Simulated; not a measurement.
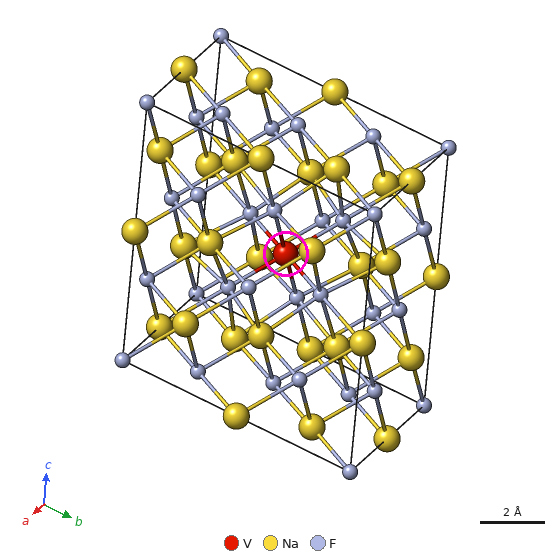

We look at a ball-and-stick model of the crystal slightly off an axis. Lines trace the edges of the supercell. The host is NaF, in a cell of 32 sites, and the cell is neutral. A ring marks the defect's site.

Identify the point defect.

Vanadium on a sodium site (a substitutional impurity). It is bonded to six F in an octahedral arrangement at about 2.1 Å.

The calculation used an electronic-structure code, DFT PBE, scalar-relativistic, plane waves, PAW, with a plane-wave cutoff of 420 eV, a 2×2×2 mesh of k-points, Gaussian smearing of 0.01 eV, collinear spins.

Is there a net moment in the defective cell?

Yes, a net moment of 3.5 μB per cell in this solution, though bands are partly filled on the k-mesh, so it needn't be a moment of the defect.

The atoms were relaxed in the host's cell with the program, DFT PBE, scalar-relativistic, plane waves, PAW.

Time and hardware: a run of the PBE relaxation behind this (32 atoms in its input) took 68 s on 4 threads of Arm Neoverse V1, with a peak memory of 1.4 GiB. The machine was shared with other jobs. The program was a development build.
